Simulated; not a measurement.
# GaSb (charge +10): single-point calculation

The run: single-point calculation of GaSb (2 atoms in the cell, total charge +10). Method and program: DFT, r2SCAN, plane waves, PAW, no spin polarisation.

The structure derives from an entry of the Crystallography Open Database. Some settings of this run were made unusual or wrong on purpose. Figures and captions count atoms from 1; the log counts them from 0 in places.

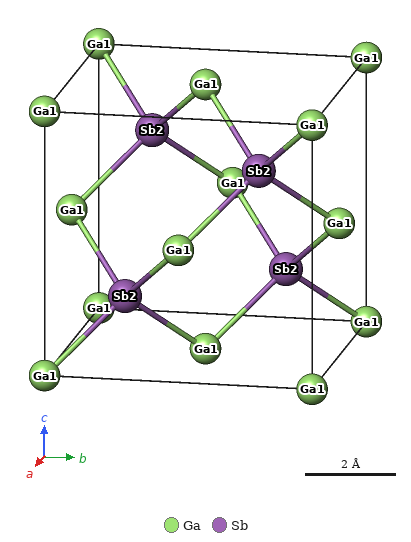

**Figure 1.** The structure as given in the input (ball-and-stick view of the cell 4 times as large as that of the calculation, set on its symmetry axes, seen slightly off an axis; atoms are numbered from 1 in the order of the input). An atom can appear more than once, as a periodic image. Near neighbours in the periodic cell (some may lie outside the picture): Ga has 4 Sb at 2.66 Å; Sb has 4 Ga at 2.66 Å.

**Input**
```yaml
crystal:
  lattice:
    - [0.0, 3.0661484741, 3.0661484741]
    - [3.0661484741, 0.0, 3.0661484741]
    - [3.0661484741, 3.0661484741, 0.0]
  atoms:
    - { symbol: Ga, position: [0.0, 0.0, 0.0] }
    - { symbol: Sb, position: [0.25, 0.25, 0.25] }
basis:
  ecutwfc: 500
kpoints:
  mp_grid: { grid: [10, 10, 10] }
hamiltonian:
  xc: r2scan
scf:
  occupations: { method: gaussian, width: 0.02 }
  max_iter: 60
output:
  forces: true
  eigenvalues: true
  stress: true
total_charge: 10
```

Machine: 1 thread of Arm Neoverse V2, 24 GiB of memory available, shared host.

Command:
```bash
dft run input.yaml --threads 1 --pin off --max-ram 2560MiB --backend cpu --events-out ev --progress --plain --runs-dir out
```

**The program's output**
```
Engine: dft, aarch64-unknown-linux-gnu
Pseudopotentials: kind: paw
Pseudopotential: Ga, paw, valence charge 13, recommended cutoff 500 eV (meta_gga), Ga.paw
Pseudopotential: Sb, paw, valence charge 15, recommended cutoff 500 eV (meta_gga), Sb.paw
Functional definition: r2SCAN
  parameter k0 = 0.174
  parameter k1 = 0.065
  parameter a1 = 4.9479
  exchange = r2scan_x(k0 = k0, k1 = k1, a1 = a1)
  correlation = r2scan_c
Crystal: 2 atoms, lattice volume = 57.651 Å³
Basis set: ecut = 500 eV, 1459 PW (Γ), exchange–correlation on 128×128×128 points (64 copies of the dense FFT grid, shifted against one another)
Bands: 13, of which v1, the nominal top of the filled ones, is band 9 counted from 1 (8 counted from 0)
Symmetry: 24 space group operations
Space group: F-43m (ITA 216), of the structure as read, at distance tolerance 3.9e-5 Å
k-points: 47 of 1000 (time reversal used)
Non-local potential: Ga, projectors of the file, l = 0: 2, l = 1: 2, l = 2: 3, l = 3: 1
Non-local potential: Sb, projectors of the file, l = 0: 2, l = 1: 2, l = 2: 2, l = 3: 2
PAW form: soft (Blöchl's): semilocal exchange-correlation on the pseudo side does not see the compensation charge
PAW frozen core: Ga, regenerated for the run's functional (the file was generated under x = pbe(κ = 0.804, μ = 0.2195149727645171), c = pbe(β = 0.06672455060314922))
PAW frozen core: Sb, regenerated for the run's functional (the file was generated under x = pbe(κ = 0.804, μ = 0.2195149727645171), c = pbe(β = 0.06672455060314922))
PAW one-centre angular grid: Ga, 590 points (default); XC on 160 Gauss nodes
PAW one-centre angular grid: Sb, 590 points (default); XC on 160 Gauss nodes
Initial density: superposition of atomic densities (neutral atoms scaled as one to the charged cell's electrons: chi_scale 0, normalization atom), corrected by the library's trained network
Initial wavefunctions: pseudopotential atomic-orbital guess
Functional: x = r2scan, c = r2scan; τ floored in thin density (d = 2e-4 eV/Å³)
SCF iter   1: F=—  HF=-10366.065681 eV  |F-HF|=—  |Δ(HF+E_count)|=         —  Δρ=7.93e-1  dr2=2.02e2  dr2_τ=1.01e0  ethr=1.77e-3  ⟨swp⟩=7.7  Hψ=5290  notcnv=0
preconditioner: auto → LDOS  [metal: Δε(μ)=0.000 eV  Ē_g=64.761 eV  σ=0.020 eV  W_gap=0.00  n_scr=14 (ndim 8)  ℏωp=20.7 eV  f_vac=0.096  D(μ)=113.49/eV (n_scr^D=6566)  β→1.0]
SCF iter   2: F=—  HF=-10455.589107 eV  |F-HF|=—  |Δ(HF+E_count)|=    8.95e1  Δρ=1.83e0  dr2=1.50e3  dr2_τ=5.19e0  ethr=1.77e-3  ⟨swp⟩=11.4  Hψ=3671  notcnv=0  defer=83  recentre
preconditioner: auto → none  [insulator: Δε(μ)=7.225 eV  Ē_g=10.867 eV  σ=0.020 eV  W_gap=1.00  n_scr=14 (ndim 8)  ℏωp=13.8 eV  f_vac=0.630  D(μ)=0.00/eV (n_scr^D=0)  ε∞_Penn≈2.6  β→0.5]
SCF iter   3: F=—  HF=-10302.842642 eV  |F-HF|=—  |Δ(HF+E_count)|=    1.53e2  Δρ=5.72e-1  dr2=1.10e2  dr2_τ=4.50e0  ethr=1.77e-3  ⟨swp⟩=7.4  Hψ=3454  notcnv=0  defer=5
SCF iter   4: F=—  HF=-10278.590904 eV  |F-HF|=—  |Δ(HF+E_count)|=    2.43e1  Δρ=2.82e-1  dr2=3.51e1  dr2_τ=7.94e-2  ethr=1.77e-3  ⟨swp⟩=6.2  Hψ=2153  notcnv=0  defer=2
SCF iter   5: F=—  HF=-10270.732090 eV  |F-HF|=—  |Δ(HF+E_count)|=    7.86e0  Δρ=1.96e-1  dr2=1.67e1  dr2_τ=6.72e-2  ethr=1.77e-3  ⟨swp⟩=6.2  Hψ=2447  notcnv=0
SCF iter   6: F=—  HF=-10270.058526 eV  |F-HF|=—  |Δ(HF+E_count)|=   6.74e-1  Δρ=1.81e-1  dr2=1.41e1  dr2_τ=3.04e-2  ethr=1.77e-3  ⟨swp⟩=4.7  Hψ=1424  notcnv=0  defer=4
SCF iter   7: F=—  HF=-10267.792703 eV  |F-HF|=—  |Δ(HF+E_count)|=    2.27e0  Δρ=1.49e-1  dr2=9.32e0  dr2_τ=2.16e-2  ethr=1.77e-3  ⟨swp⟩=6.4  Hψ=1691  notcnv=0  defer=6
SCF iter   8: F=—  HF=-10265.978929 eV  |F-HF|=—  |Δ(HF+E_count)|=    1.81e0  Δρ=1.23e-1  dr2=6.36e0  dr2_τ=1.59e-2  ethr=1.77e-3  ⟨swp⟩=5.8  Hψ=1588  notcnv=0  defer=8
SCF iter   9: F=—  HF=-10265.927158 eV  |F-HF|=—  |Δ(HF+E_count)|=   5.18e-2  Δρ=1.21e-1  dr2=6.18e0  dr2_τ=1.39e-2  ethr=1.77e-3  ⟨swp⟩=2.3  Hψ=1164  notcnv=0  defer=1
SCF iter  10: F=—  HF=-10269.422261 eV  |F-HF|=—  |Δ(HF+E_count)|=    3.50e0  Δρ=3.67e-1  dr2=6.18e1  dr2_τ=7.55e0  ethr=1.77e-3  ⟨swp⟩=6.8  Hψ=1883  notcnv=0  defer=4  recentre
SCF iter  11: F=—  HF=-10264.575607 eV  |F-HF|=—  |Δ(HF+E_count)|=    4.85e0  Δρ=6.01e-2  dr2=1.67e0  dr2_τ=1.74e-1  ethr=1.77e-3  ⟨swp⟩=4.0  Hψ=1788  notcnv=0
SCF iter  12: F=—  HF=-10265.958789 eV  |F-HF|=—  |Δ(HF+E_count)|=    1.38e0  Δρ=3.50e-1  dr2=5.73e1  dr2_τ=2.77e-1  ethr=1.77e-3  ⟨swp⟩=3.9  Hψ=1620  notcnv=0  recentre
SCF iter  13: F=—  HF=-10265.965353 eV  |F-HF|=—  |Δ(HF+E_count)|=   6.56e-3  Δρ=3.49e-1  dr2=5.73e1  dr2_τ=1.90e-1  ethr=1.77e-3  ⟨swp⟩=2.0  Hψ=1128  notcnv=0
SCF iter  14: F=—  HF=-10266.096134 eV  |F-HF|=—  |Δ(HF+E_count)|=   1.31e-1  Δρ=3.49e-1  dr2=5.76e1  dr2_τ=1.65e-1  ethr=1.77e-3  ⟨swp⟩=3.6  Hψ=881  notcnv=0
SCF iter  15: F=—  HF=-10266.426153 eV  |F-HF|=—  |Δ(HF+E_count)|=   3.30e-1  Δρ=3.50e-1  dr2=5.80e1  dr2_τ=1.65e-1  ethr=1.77e-3  ⟨swp⟩=2.6  Hψ=782  notcnv=0
SCF iter  16: F=—  HF=-10264.543179 eV  |F-HF|=—  |Δ(HF+E_count)|=    1.88e0  Δρ=7.14e-2  dr2=2.37e0  dr2_τ=6.43e-3  ethr=1.77e-3  ⟨swp⟩=2.0  Hψ=1128  notcnv=0
SCF iter  17: F=—  HF=-10264.522536 eV  |F-HF|=—  |Δ(HF+E_count)|=   2.06e-2  Δρ=4.39e-2  dr2=9.40e-1  dr2_τ=3.15e-3  ethr=1.77e-3  ⟨swp⟩=2.0  Hψ=1034  notcnv=0
SCF iter  18: F=—  HF=-10264.528494 eV  |F-HF|=—  |Δ(HF+E_count)|=   5.96e-3  Δρ=5.32e-2  dr2=1.31e0  dr2_τ=6.11e-3  ethr=1.77e-3  ⟨swp⟩=2.0  Hψ=749  notcnv=0
SCF iter  19: F=—  HF=-10264.618594 eV  |F-HF|=—  |Δ(HF+E_count)|=   9.01e-2  Δρ=3.14e-1  dr2=4.66e1  dr2_τ=1.47e-1  ethr=1.77e-3  ⟨swp⟩=2.3  Hψ=766  notcnv=0  recentre
SCF iter  20: F=—  HF=-10264.563829 eV  |F-HF|=—  |Δ(HF+E_count)|=   5.48e-2  Δρ=2.65e-1  dr2=3.31e1  dr2_τ=9.46e-2  ethr=1.77e-3  ⟨swp⟩=2.0  Hψ=752  notcnv=0
SCF iter  21: F=—  HF=-10264.562736 eV  |F-HF|=—  |Δ(HF+E_count)|=   1.09e-3  Δρ=2.62e-1  dr2=3.24e1  dr2_τ=8.58e-2  ethr=1.77e-3  ⟨swp⟩=1.3  Hψ=624  notcnv=0
SCF iter  22: F=-10236.233515 eV  HF=-10264.555461 eV  |F-HF|=2.83e1  |Δ(HF+E_count)|=   7.27e-3  Δρ=2.53e-1  dr2=3.03e1  dr2_τ=8.28e-2  ethr=1.77e-3  ⟨swp⟩=1.8  Hψ=835  notcnv=0
SCF iter  23: F=-10245.703333 eV  HF=-10264.543523 eV  |F-HF|=1.88e1  |Δ(HF+E_count)|=   1.19e-2  Δρ=2.06e-1  dr2=2.02e1  dr2_τ=5.59e-2  ethr=1.77e-3  ⟨swp⟩=1.2  Hψ=810  notcnv=0
SCF iter  24: F=-10262.665895 eV  HF=-10264.538571 eV  |F-HF|=1.87e0  |Δ(HF+E_count)|=   4.95e-3  Δρ=6.50e-2  dr2=1.98e0  dr2_τ=5.82e-3  ethr=1.77e-3  ⟨swp⟩=1.2  Hψ=807  notcnv=0
SCF iter  25: F=-10263.091622 eV  HF=-10264.532548 eV  |F-HF|=1.44e0  |Δ(HF+E_count)|=   6.02e-3  Δρ=5.71e-2  dr2=1.53e0  dr2_τ=3.57e-3  ethr=1.77e-3  ⟨swp⟩=1.0  Hψ=1175  notcnv=0
SCF iter  26: F=-10263.843206 eV  HF=-10264.524780 eV  |F-HF|=6.82e-1  |Δ(HF+E_count)|=   7.77e-3  Δρ=3.92e-2  dr2=7.38e-1  dr2_τ=2.56e-3  ethr=1.77e-3  ⟨swp⟩=1.0  Hψ=799  notcnv=0
SCF iter  27: F=-10264.395267 eV  HF=-10264.523872 eV  |F-HF|=1.29e-1  |Δ(HF+E_count)|=   9.08e-4  Δρ=1.71e-2  dr2=1.42e-1  dr2_τ=2.59e-4  ethr=1.77e-3  ⟨swp⟩=1.0  Hψ=799  notcnv=0
SCF iter  28: F=-10264.523813 eV  HF=-10264.523785 eV  |F-HF|=2.80e-5  |Δ(HF+E_count)|=   8.78e-5  Δρ=1.45e-3  dr2=1.17e-3  dr2_τ=4.45e-5  ethr=7.89e-4  ⟨swp⟩=1.0  Hψ=801  notcnv=0
SCF iter  29: F=-10263.307958 eV  HF=-10264.526168 eV  |F-HF|=1.22e0  |Δ(HF+E_count)|=   2.38e-3  Δρ=5.25e-2  dr2=1.31e0  dr2_τ=3.65e-3  ethr=6.48e-6  ⟨swp⟩=2.9  Hψ=982  notcnv=0  defer=4
SCF iter  30: F=-10264.524524 eV  HF=-10264.524488 eV  |F-HF|=3.61e-5  |Δ(HF+E_count)|=   1.68e-3  Δρ=2.42e-4  dr2=2.83e-5  dr2_τ=1.48e-4  ethr=6.48e-6  ⟨swp⟩=2.4  Hψ=957  notcnv=0  defer=1
SCF iter  31: F=-10264.523077 eV  HF=-10264.524544 eV  |F-HF|=1.47e-3  |Δ(HF+E_count)|=   5.59e-5  Δρ=1.84e-3  dr2=1.59e-3  dr2_τ=4.39e-6  ethr=1.57e-7  ⟨swp⟩=1.9  Hψ=653  notcnv=0
SCF iter  32: F=-10264.524545 eV  HF=-10264.524544 eV  |F-HF|=1.03e-6  |Δ(HF+E_count)|=   3.12e-8  Δρ=4.15e-5  dr2=6.06e-7  dr2_τ=1.55e-7  ethr=1.57e-7  ⟨swp⟩=1.0  Hψ=611  notcnv=0
SCF iter  33: F=-10264.524470 eV  HF=-10264.524545 eV  |F-HF|=7.54e-5  |Δ(HF+E_count)|=   1.56e-6  Δρ=4.15e-4  dr2=8.08e-5  dr2_τ=2.27e-7  ethr=3.37e-9  ⟨swp⟩=1.0  Hψ=611  notcnv=0
SCF iter  34: F=-10264.524530 eV  HF=-10264.524545 eV  |F-HF|=1.51e-5  |Δ(HF+E_count)|=   4.54e-8  Δρ=1.85e-4  dr2=1.62e-5  dr2_τ=2.52e-8  ethr=3.37e-9  ⟨swp⟩=1.1  Hψ=614  notcnv=0
SCF iter  35: F=-10264.524544 eV  HF=-10264.524545 eV  |F-HF|=1.66e-6  |Δ(HF+E_count)|=   2.51e-8  Δρ=6.13e-5  dr2=1.78e-6  dr2_τ=3.30e-9  ethr=3.37e-9  ⟨swp⟩=1.0  Hψ=612  notcnv=0
SCF iter  36: F=-10264.524545 eV  HF=-10264.524545 eV  |F-HF|=1.56e-7  |Δ(HF+E_count)|=   3.35e-9  Δρ=1.88e-5  dr2=1.68e-7  dr2_τ=3.77e-10  ethr=3.37e-9  ⟨swp⟩=1.3  Hψ=644  notcnv=0  defer=1
SCF iter  37: F=-10264.524545 eV  HF=-10264.524545 eV  |F-HF|=1.91e-8  |Δ(HF+E_count)|=  3.35e-10  Δρ=6.59e-6  dr2=2.05e-8  dr2_τ=5.20e-11  ethr=5.56e-10  ⟨swp⟩=5.9  Hψ=3027  notcnv=0
SCF 1 converged in 37 iterations: F = -10264.524545 eV  dr2 = 2.05e-8
  greatest PAW one-centre occupation: 0.997 electrons in one spin orbital (limit 2), on the Ga atom at site 0 (counted from 0), in its partial waves of l = 2
```

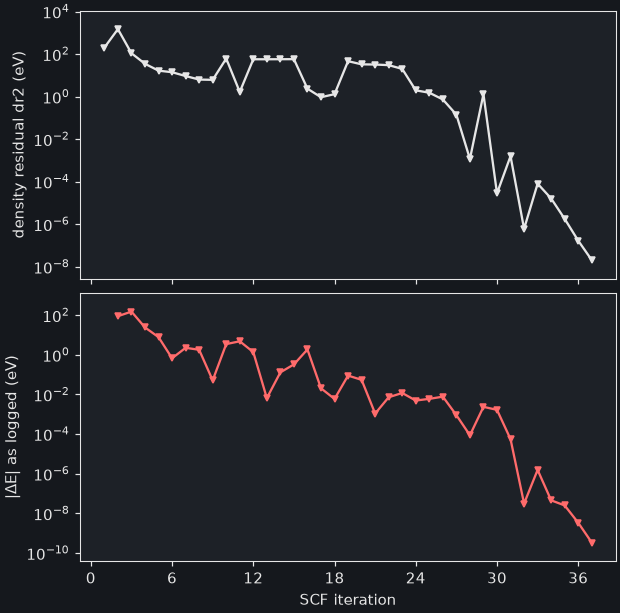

**Figure 2.** Convergence of the self-consistent field: density residual dr2 and size of the energy change against the SCF iteration. The residual falls unevenly and jumps up by a factor of two or more 7 times on the way down.

```
SCF converged after 37 iterations
Free energy (F): -10264.524545 eV
Harris-Foulkes:  -10264.524545 eV  (|F-HF|=1.91e-8)
Internal energy: -10264.503576 eV  (E = F + TS)
E sigma→0 (E₀):  -10264.514061 eV
Entropy (-TS):   -0.020969 eV (-10.485 meV/atom)
Fermi energy:    -32.003068 eV
--- Per-component energies (eV) ---
  E_band       = -580.525452
  E_kinetic    = 207.708392
  E_local      = -3480.737283  (includes V_loc(G=0)·N_el)
  E_nonlocal   = 714.275567
  E_hartree    = 1419.006782
  E_xc         = -101.348888
  E_vxc        = -38.025283  (∫ρ·V_xc dr)
  E_paw        = -6535.156309  (= ΣΔE_a)
  E_vpaw       = -823.690260  (= ΣTr[D̂ρ^β])
  E_aug_tail   = -0.000033  (compensation charges beyond the density's cutoff)
  E_vtau       = 1.931126  (kinetic-family band-sum trace: ∫τ·v_τ [+ j·A + Jᵃ·Aᵃ] dr)
  E_ewald      = -2488.104770
  E_core_change = -0.147033  (= ΣΔE_core)
  E_smearing   = -0.020969  (= −TS)
  E_closure    = -0.000000  (closes the sum)
  E_deformation_potential = 129.787587  (in the stress; not in F)
  Σ components = -10264.524545   (vs F -10264.524545, Δ=0.00e0)
--- Forces (eV/Å), atoms counted from 1 ---
  atom   1  Ga     0.00000000    -0.00000000     0.00000000
  atom   2  Sb    -0.00000000     0.00000000    -0.00000000
  max |Σ_I F_I| component: 5.78e-19 eV/Å
--- Stress (GPa, compression-positive) ---
        0.180872       0.000000       0.000000
        0.000000       0.180872      -0.000000
        0.000000      -0.000000       0.180872
  P = ⅓ Tr σ = 0.1809 GPa (1.809 kbar)
--- Band table (eV; the first three rows and the last of 47) ---
  k-point 0: bands = ["-32.6072", "-32.6072", "-32.6072", "-32.1089", "-32.1089", "-32.1089", "-32.0719", "-32.0719", "-31.9867", "-31.9867", "-5.8770", "1.7697", "5.9977"]
  k-point 1: bands = ["-32.6074", "-32.6074", "-32.6068", "-32.1094", "-32.1089", "-32.1089", "-32.0704", "-32.0704", "-31.9878", "-31.9878", "-5.7964", "1.3712", "5.9311"]
  k-point 2: bands = ["-32.6080", "-32.6080", "-32.6058", "-32.1105", "-32.1089", "-32.1089", "-32.0661", "-32.0661", "-31.9912", "-31.9912", "-5.5639", "0.4883", "5.7697"]
  k-point 46: bands = ["-32.6126", "-32.6118", "-32.5987", "-32.1215", "-32.1074", "-32.1027", "-32.0439", "-32.0435", "-32.0127", "-32.0088", "-3.3645", "-3.2075", "4.7210"]
```

**Outcome**

| quantity | value |
| --- | --- |
| outcome | converged |
| space group (tolerance 0.01 Å) | F-43m (216) |
| electrons treated | 18 |
| free energy | −10264.5245 eV |
| Fermi energy | −32.003 eV |
| gap on the k-point mesh | none (metallic) |
| pressure | 0.18 GPa |
| largest force (length of the vector) | under 0.001 eV/Å |
| wall time | 31 s |
| peak memory | 0.49 GiB |

**What went wrong**

The input was spoiled on purpose: a charge that the system can't hold (`total_charge`). The cell cannot bind or give up so many electrons; the background charge dominates. The program still converged, but the numbers can't be taken as results for the intended system. The cell is charged and computed with a neutralising background, so its energy and pressure depend on the cell and aren't those of a real crystal.
